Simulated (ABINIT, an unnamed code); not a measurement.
# Quasiparticle gap of BeS (F-43m) in ABINIT, part 2 of 2

Wanted: ground state, empty states, screening and self-energy for BeS (F-43m).

ABINIT 10.8.3.22 (patched build); PBE and many-body steps on it, plane waves. Known limits of the many-body steps: not at the basis limit; coarse k mesh.

So far. Step 2 (Ground state): The gap is indirect, with the least direct gap 2.55 eV higher. Step 3 (Bands along the symmetry lines): The gap is 3.114 eV, as in the run before at this level.

The database entry behind the starting cell differs from later determinations by our own check (0.1 to 0.3 % short, probably kX units), so it need not match the best structure at ambient conditions.

## Step 4: Empty states on the mesh, 4×4×4 mesh, 98 bands

Level of this step: DFT, PBE, plane waves, norm-conserving pseudopotentials (ABINIT).

The sums over transitions need many empty states on a uniform mesh; this step solves for them.

run.abi reads:

```
acell 3*1.0 Angstrom
rprim 
  0.000000000000 2.425000000000 2.425000000000
  2.425000000000 -0.000000000000 2.425000000000
  2.425000000000 2.425000000000 -0.000000000000
ntypat 2
znucl 4 16
natom 2
typat 1 2
xred 
  0.000000000000 0.000000000000 0.000000000000
  0.250000000000 0.250000000000 0.250000000000
pp_dirpath "pseudos"
pseudos "Be.upf, S.upf"
ecut 38
ngkpt 4 4 4
nshiftk 1
shiftk 0 0 0
kptopt 1
chksymbreak 0
iscf -2
irdden 1
istwfk *1
nband 98
nbdbuf 8
tolwfr 1e-09
nstep 60
prtvol 0
indata_prefix "in"
outdata_prefix "out"
tmpdata_prefix "tmp"
```

The run is started by

```sh
> abinit run.abi > log
```

Numbers of over 12 decimals in the logs are rounded to 6 here.

The program printed:

```text
.Version 10.8.3.22 of ABINIT. v10.8.2 released Aug 2026.

 Symmetries : space group F-4 3 m (#216); Bravais cF (face-center cubic)
[... echo of the input left out ...]
== DATASET  1 ==================================================================
-   mpi_nproc: 1, omp_nthreads: -1 (-1 if OMP is not activated)

--- !DatasetInfo
iteration_state: {dtset: 1, }
dimensions: {natom: 2, nkpt: 8, mband: 98, nsppol: 1, nspinor: 1, nspden: 1, mpw: 2180, }
cutoff_energies: {ecut:  38.0, pawecutdg:  -1.0, }
electrons: {nelect:   1.00000000E+01, charge:   0.00000000E+00, occopt:   1.00000000E+00, tsmear:   1.00000000E-02, }

 Real(R)+Recip(G) space primitive vectors, cartesian coordinates (Bohr,Bohr^-1):
 R(1)=  0.0000000  4.5825859  4.5825859  G(1)= -0.1091087  0.1091087  0.1091087
 R(2)=  4.5825859  0.0000000  4.5825859  G(2)=  0.1091087 -0.1091087  0.1091087
 R(3)=  4.5825859  4.5825859  0.0000000  G(3)=  0.1091087  0.1091087 -0.1091087
 Unit cell volume ucvol=  1.9246946E+02 bohr^3
 Angles (23,13,12)=  6.00000000E+01  6.00000000E+01  6.00000000E+01 degrees

 getcut: wavevector=  0.0000  0.0000  0.0000  ngfft=  36  36  36
         ecut(hartree)=     38.000   => boxcut(ratio)=   2.00180

--- Pseudopotential description ------------------------------------------------
- Be Generated using ONCVPSP code by D. R. Hamann
-  4.00000   4.00000  171031                  znucl, zion, pspdat
12 -101130 1 -1 1358                          pspcod,pspxc,lmax,lloc,mmax
     nproj     2     2     0
  pspatm : epsatm=    3.09777737
         --- l  ekb(1:nproj) -->
             0   -6.963791   -2.566656
             1   -2.597416   -0.573818
 pspatm: atomic psp has been read  and splines computed

- S Generated using ONCVPSP code by D. R. Hamann
- 16.00000   6.00000  171031                  znucl, zion, pspdat
12 -101130 2 -1 1146                          pspcod,pspxc,lmax,lloc,mmax
     nproj     2     2     2
  pspatm : epsatm=    9.01821529
         --- l  ekb(1:nproj) -->
             0    6.763951    0.574108
[...]
pspatm: atomic psp has been read  and splines computed

--------------------------------------------------------------------------------

================================================================================
 prteigrs : about to open file out_EIG
 Non-SCF case, kpt    1 (  0.00000  0.00000  0.00000), residuals and eigenvalues=
  6.97E-10  6.30E-10  7.68E-11  1.13E-10  5.09E-10  8.36E-11  7.33E-11  9.39E-10
  4.34E-11  4.37E-11  6.57E-11  9.24E-11  4.47E-11  1.23E-10  4.51E-10  3.96E-11
  4.88E-11  6.08E-11  1.50E-10  5.67E-11  1.45E-10  9.51E-10  6.23E-11  9.93E-10
[...]
7.34E-04  3.22E-04
 -3.4963E+00 -3.6259E-01  1.4045E-01  1.4045E-01  1.4045E-01  3.4860E-01
  3.4860E-01  3.4860E-01  3.5691E-01  6.0540E-01  6.0540E-01  6.8921E-01
  7.4886E-01  7.4886E-01  7.4886E-01  9.3957E-01  1.1893E+00  1.1893E+00
[...]
4.2027E+00  4.2102E+00  4.2102E+00  4.2102E+00  4.2609E+00  4.2609E+00
  4.2717E+00  4.3383E+00  4.3383E+00  4.3383E+00  4.4293E+00  4.4294E+00
  4.4306E+00  4.4556E+00
 prteigrs : prtvol=0 or 1, do not print more k-points.

--- !ResultsGS
iteration_state: {dtset: 1, }
comment   : Summary of ground state results
lattice_vectors:
- [  0.0000000,   4.5825859,   4.5825859, ]
- [  4.5825859,  -0.0000000,   4.5825859, ]
- [  4.5825859,   4.5825859,  -0.0000000, ]
lattice_lengths: [   6.48076,    6.48076,    6.48076, ]
lattice_angles: [ 60.000,  60.000,  60.000, ] # degrees, (23, 13, 12)
lattice_volume:   1.9246946E+02
convergence: {deltae:  0.000E+00, res2:  0.000E+00, residm:  9.988E-10, diffor:  0.000E+00, }
etotal    :  -2.50699179E+01
entropy   :   0.00000000E+00
fermie    :   1.40452550E-01
cartesian_stress_tensor: null
pressure_GPa: null
xred      :
- [  0.0000E+00,   0.0000E+00,   0.0000E+00, Be]
- [  2.5000E-01,   2.5000E-01,   2.5000E-01,  S]
cartesian_forces: null
force_length_stats: {min: null, max: null, mean: null, }

 Integrated electronic density in atomic spheres:
 ------------------------------------------------
 Atom  Sphere_radius  Integrated_density
[...]
================================================================================

 ----iterations are completed or convergence reached----

 Mean square residual over all n,k,spin=   30.689E-11; max=  99.878E-11
 reduced coordinates (array xred) for    2 atoms
       0.000000000000      0.000000000000      0.000000000000
       0.250000000000      0.250000000000      0.250000000000

 cartesian coordinates (angstrom) at end:
    1      0.000000     0.000000     0.000000
    2      1.212500     1.212500     1.212500
 length scales=  1.889726125908  1.889726125908  1.889726125908 bohr
              =  1.000000000000  1.000000000000  1.000000000000 angstroms
 prteigrs : about to open file out_EIG
 Eigenvalues (hartree) for nkpt=   8  k points:
 kpt#   1, nband= 98, wtk=  0.01563, kpt=  0.0000  0.0000  0.0000 (reduced coord)
[...]
4.15247    4.15247    4.15247    4.20273    4.20273    4.21018    4.21018    4.21018
   4.26094    4.26094    4.27173    4.33825    4.33825    4.33825    4.42928    4.42944
   4.43058    4.45557
 prteigrs : prtvol=0 or 1, do not print more k-points.

== END DATASET(S) ==============================================================
================================================================================

 -outvars: echo values of variables after computation  --------
            nband          98
             nkpt           8
          spgroup         216
 [... the other variables as echoed above ...]

 Calculation completed.
```

Numbers from this step:

```
gap                                                           : 3.114 eV
k of the valence top                                          : 0, 0, 0
k of the conduction bottom                                    : 0.5, 0.5, 0
least direct gap                                              : 5.664 eV
k points computed                                             : 8
lowest point of the top converged band, above the valence top : 105.8294 eV
```

On this mesh the gap is 3.114 eV.

## Step 5: Screening, 4×4×4 mesh, 90 bands, screening to 217.7 eV

The RPA dielectric matrix is built and inverted for each q.

This step: RPA screening on PBE, plane waves, norm-conserving pseudopotentials.

run.abi, as its differences from that of step 4:

```diff
@@ -20,10 +20,11 @@
 chksymbreak 0
-iscf -2
-irdden 1
 istwfk *1
-nband 98
-nbdbuf 8
-tolwfr 1e-09
-nstep 60
-prtvol 0
+occopt 1
+irdwfk 1
+optdriver 3
+nband 90
+ecuteps 8
+inclvkb 2
+awtr 1
+symchi 1
 indata_prefix "in"
```

The run is started by

```sh
> abinit run.abi > log
```

The program printed:

```text
.Version 10.8.3.22 of ABINIT. v10.8.2 released Aug 2026.

 Symmetries : space group F-4 3 m (#216); Bravais cF (face-center cubic)
[... echo of the input left out ...]
== DATASET  1 ==================================================================
-   mpi_nproc: 1, omp_nthreads: -1 (-1 if OMP is not activated)

--- !DatasetInfo
iteration_state: {dtset: 1, }
dimensions: {natom: 2, nkpt: 8, mband: 90, nsppol: 1, nspinor: 1, nspden: 1, mpw: 2180, }
cutoff_energies: {ecut:  38.0, pawecutdg:  -1.0, }
electrons: {nelect:   1.00000000E+01, charge:   0.00000000E+00, occopt:   1.00000000E+00, tsmear:   1.00000000E-02, }

 SCREENING: Calculation of the susceptibility and dielectric matrices

 Based on a program developped by R.W. Godby, V. Olevano, G. Onida, and L. Reining.
 Incorporated in ABINIT by V. Olevano, G.-M. Rignanese, and M. Torrent.
.Using double precision arithmetic ; gwpc =  8

[... cell and pseudopotentials left out ...]
--------------------------------------------------------------------------------

 ==== K-mesh for the wavefunctions ====
 Number of points in the irreducible wedge :     8
[... list of points left out ...]
 Together with 24 symmetry operations and time-reversal symmetry
 yields    64 points in the full Brillouin Zone.

 ==== Q-mesh for the screening function ====
 Number of points in the irreducible wedge :     8
[... list of points left out ...]
 Together with 24 symmetry operations and time-reversal symmetry
 yields    64 points in the full Brillouin Zone.

 setmesh: FFT mesh size selected  =    25x   25x   25
          total number of points  =        15625

 vcoul_init : cutoff-mode = AUXILIARY_FUNCTION
 q-points for optical limit:   1
     1)      0.000010    0.000020    0.000030

- screening: taking advantage of time-reversal symmetry
- Maximum band index for partially occupied states nbvw = 5
- Remaining bands to be divided among processors   nbcw = 85
- Number of bands treated by each node ~85

 Number of electrons calculated from density =   10.0000; Expected =   10.0000
 average of density, n =  0.051956
 r_s =    1.6625
 omega_plasma =   21.9874 [eV]

 calculating chi0 at frequencies [eV] :
  1    0.000000E+00    0.000000E+00
  2    0.000000E+00    2.198744E+01

--------------------------------------------------------------------------------
  q-point number  1        q = ( 0.000000, 0.000000, 0.000000) [r.l.u.]
--------------------------------------------------------------------------------
[... chi0 elements left out ...]
 For q-point:  0.000010 0.000020 0.000030
  dielectric constant =   5.7385
  dielectric constant without local fields =   6.6371

  Average fulfillment of the sum rule on Im[epsilon] for q-point    1 :     82.04  [%]
[... wings left out ...]
  q-point number  2        q = ( 0.250000, 0.000000, 0.000000) [r.l.u.]
--------------------------------------------------------------------------------
[... chi0 elements left out ...]
  Average fulfillment of the sum rule on Im[epsilon] for q-point    2 :     87.61  [%]

 [... 6 further q-points ...]
```

Numbers from this step:

* ε∞ with local fields, on this mesh, along the program's q direction: 5.739
* the same without local fields: 6.637
* plasma frequency: 21.99 eV
* plane waves in the screening matrix: 181

Local fields lower ε∞ by 14 %. On a Γ-centred mesh this coarse the value itself is usually too large, while a short band sum pulls it down.

## Step 6: Self-energy, 4×4×4 mesh, 90 bands, screening to 217.7 eV

The self-energy is evaluated for the states that the input lists, and the levels follow from it, in one-shot runs by the linearised quasiparticle equation.

This step: G0W0 on PBE, plane waves, norm-conserving pseudopotentials.

run.abi, as its differences from that of step 5:

```diff
@@ -23,8 +23,17 @@
 irdwfk 1
-optdriver 3
+optdriver 4
 nband 90
+gwcalctyp 0
+ecutsigx 38
+symsigma 1
+nkptgw 2
+kptgw 
+  0.0000000000 0.0000000000 0.0000000000
+  0.5000000000 0.5000000000 0.0000000000
+bdgw 
+  3 8
+  4 7
 ecuteps 8
-inclvkb 2
-awtr 1
-symchi 1
+irdscr 1
+ppmodel 1
 indata_prefix "in"
```

The run is started by

```sh
> abinit run.abi > log
```

The program printed:

```text
.Version 10.8.3.22 of ABINIT. v10.8.2 released Aug 2026.

 Symmetries : space group F-4 3 m (#216); Bravais cF (face-center cubic)
[... echo of the input left out ...]
== DATASET  1 ==================================================================
-   mpi_nproc: 1, omp_nthreads: -1 (-1 if OMP is not activated)

--- !DatasetInfo
iteration_state: {dtset: 1, }
dimensions: {natom: 2, nkpt: 8, mband: 90, nsppol: 1, nspinor: 1, nspden: 1, mpw: 2180, }
cutoff_energies: {ecut:  38.0, pawecutdg:  -1.0, }
electrons: {nelect:   1.00000000E+01, charge:   0.00000000E+00, occopt:   1.00000000E+00, tsmear:   1.00000000E-02, }

 SIGMA: Calculation of the GW corrections

 Based on a program developped by R.W. Godby, V. Olevano, G. Onida, and L. Reining.
 Incorporated in ABINIT by V. Olevano, G.-M. Rignanese, and M. Torrent.
.Using double precision arithmetic ; gwpc =  8

[... cell and pseudopotentials left out ...]
--------------------------------------------------------------------------------

 ==== K-mesh for the wavefunctions ====
 Number of points in the irreducible wedge :     8
[... list of points left out ...]
 Together with 24 symmetry operations and time-reversal symmetry
 yields    64 points in the full Brillouin Zone.

 ==== Q-mesh for screening function ====
 Number of points in the irreducible wedge :     8
[... list of points left out ...]
 Together with 24 symmetry operations and time-reversal symmetry
 yields    64 points in the full Brillouin Zone.

 vcoul_init : cutoff-mode = AUXILIARY_FUNCTION
 q-points for optical limit:   1
     1)      0.000010    0.000020    0.000030
 setmesh: FFT mesh size selected  =    36x   36x   36
          total number of points  =        46656

 Number of electrons calculated from density =   10.0000; Expected =   10.0000
 average of density, n =  0.051956
 r_s =    1.6625
 omega_plasma =   21.9874 [eV]

 === KS Band Gaps ===
  >>>> For spin  1
   Minimum direct gap =   5.6639 [eV], located at k-point      :   0.0000  0.0000  0.0000
   Fundamental gap    =   3.1135 [eV], Top of valence bands at :   0.0000  0.0000  0.0000
                                       Bottom of conduction at :   0.5000  0.5000  0.0000
 SIGMA fundamental parameters:
 PLASMON POLE MODEL  1
 number of plane-waves for SigmaX                 2109
 number of plane-waves for SigmaC and W            181
 number of plane-waves for wavefunctions          2109
 number of bands                                    90
 number of independent spin polarizations            1
 number of spinorial components                      1
 number of k-points in IBZ                           8
 number of q-points in IBZ                           8
 number of symmetry operations                      24
 number of k-points in BZ                           64
 number of q-points in BZ                           64
 number of frequencies for dSigma/dE                 9
 frequency step for dSigma/dE [eV]                0.25
 number of omega for Sigma on real axis              0
 max omega for Sigma on real axis  [eV]           0.00
 zcut for avoiding poles [eV]                     0.10

 EPSILON^-1 parameters (SCR file):
 dimension of the eps^-1 matrix on file            181
 dimension of the eps^-1 matrix used               181
 number of plane-waves for wavefunctions          2109
 number of bands                                    90
 number of q-points in IBZ                           8
 number of frequencies                               2
 number of real frequencies                          1
 number of imag frequencies                          1

 matrix elements of self-energy operator (all in [eV])

 Perturbative Calculation

--- !SelfEnergy_ee
iteration_state: {dtset: 1, }
kpoint     : [   0.000,    0.000,    0.000, ]
spin       : 1
KS_gap     :    5.664
QP_gap     :    7.506
Delta_QP_KS:    1.843
data: !SigmaeeData |
     Band     E0 <VxcDFT>   SigX SigC(E0)      Z dSigC/dE  Sig(E)    E-E0       E
        3   3.822 -13.734 -16.694   1.649   0.794  -0.260 -14.775  -1.041   2.781
        4   3.822 -13.734 -16.694   1.649   0.794  -0.260 -14.775  -1.041   2.781
        5   3.822 -13.734 -16.694   1.649   0.794  -0.260 -14.775  -1.041   2.781
        6   9.486 -11.063  -5.752  -4.323   0.811  -0.234 -10.262   0.802  10.287
        7   9.486 -11.063  -5.752  -4.323   0.811  -0.234 -10.262   0.802  10.287
        8   9.486 -11.063  -5.752  -4.323   0.811  -0.234 -10.262   0.802  10.287

--- !SelfEnergy_ee
iteration_state: {dtset: 1, }
kpoint     : [   0.500,    0.500,    0.000, ]
spin       : 1
KS_gap     :    5.752
QP_gap     :    7.294
Delta_QP_KS:    1.542
data: !SigmaeeData |
     Band     E0 <VxcDFT>   SigX SigC(E0)      Z dSigC/dE  Sig(E)    E-E0       E
        4   1.183 -12.598 -16.427   2.335   0.784  -0.275 -13.769  -1.171   0.012
        5   1.183 -12.598 -16.427   2.335   0.784  -0.275 -13.769  -1.171   0.012
        6   6.935  -9.342  -5.026  -3.866   0.824  -0.213  -8.971   0.371   7.306
        7   8.740 -10.497  -5.690  -4.072   0.817  -0.224  -9.896   0.601   9.341

== END DATASET(S) ==============================================================
================================================================================

 -outvars: echo values of variables after computation  --------
           etotal      0.0000000000E+00
            nband          90
             nkpt           8
          spgroup         216
 [... the other variables as echoed above ...]

 Calculation completed.
```

Numbers from this step:

- G0W0 gap on the points computed: 4.525 eV
- starting gap on the mesh: 3.114 eV
- k of the valence top: 0, 0, 0
- k of the conduction bottom: 0.5, 0.5, 0
- Z at the valence top: 0.794
- Z at the conduction bottom: 0.824
- least direct G0W0 gap on the computed points: 7.294 eV

The gap on the mesh goes from 3.11 eV to 4.53 eV, a correction of +1.41 eV.

Limits: finite bands, cutoff and mesh; coarse k mesh. v1 is the top filled band, c1 the lowest empty one. The levels before and after the correction (eV, zero at the valence-band top of each column):

```tsv
	conduction bottom	valence top
Kohn-Sham	3.11	0.00
G0W0	4.53	0.00
```

```tsv
	level	energy (eV)
Kohn-Sham	Γ v3-v1	0.000
Kohn-Sham	Γ c1-c3	5.664
Kohn-Sham	(0.5 0.5 0) v2-v1	-2.638
Kohn-Sham	(0.5 0.5 0) c1	3.114
Kohn-Sham	(0.5 0.5 0) c2	4.918
G0W0	Γ v3-v1	0.000
G0W0	Γ c1-c3	7.506
G0W0	(0.5 0.5 0) v2-v1	-2.769
G0W0	(0.5 0.5 0) c1	4.525
G0W0	(0.5 0.5 0) c2	6.560
```

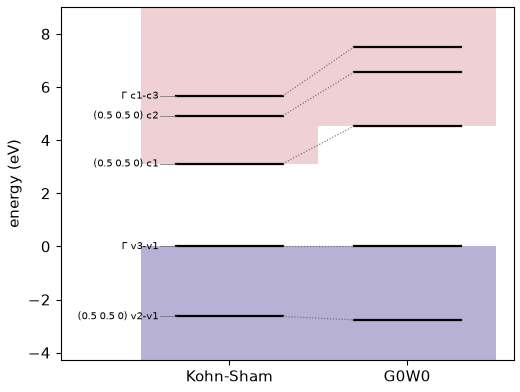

Levels before and after the correction. Shaded: valence and conduction bands.

## Step 8: Results

```yaml
pbe_gap: 3.11 eV, indirect
g0w0_gap_on_the_mesh: 4.53 eV
gw_settings: 4×4×4 mesh, 90 bands, screening to 217.7 eV, Godby-Needs plasmon pole
known_limits: not at the basis limit; coarse k mesh
```

In words: G0W0 moves the gap on the mesh from 3.11 eV to 4.53 eV (+1.41 eV), with Z of 0.79 and 0.82 at the edges. Local fields lower the RPA ε∞ on this mesh from 6.64 to 5.74; a Γ-centred mesh this coarse tends to raise both, most where the direct gap is narrow, while a short band sum lowers them. Only 2 of the mesh's irreducible points were corrected, so a valley elsewhere could overtake. Bands and cutoff are finite, so the gap is not at the basis limit. The miss can reach some tenths of an eV and take either sign; the mesh is an error of its own. In the G0W0 run levels were corrected at 2 k points alone, so a gap called «on the mesh» is the least over those, and an edge elsewhere would be missed. The 4×4×4 mesh is coarse for this cell, which bears on the long-range parts of exchange and screening.

[Paths, hosts, dates, memory and timing lines, banners, echoed tables and standing remarks are left out of the program output.]

[Logs are printed without paths, hosts, clocks, repeated set-up lines and the standing remarks that a program may print on its own settings, such as how far it seeks lower states.]

[Runs of the session that timed out or met a known fault of the program may be left out.]

[Hosts, paths, dates, database ids (printed as entryN), source tags and the programs' standing remarks are cut or masked in the printed files.]

[G0W0 gaps are taken among the corrected bands and points alone; a level outside them can change the order at an edge.]

[Where the unnamed code stands beside ABINIT at settings called matched, ABINIT's density can come from a denser mesh and the files from another edition; pairs whose starting gaps differed by over 0.03 eV were left out, so agreement reads better than it is.]
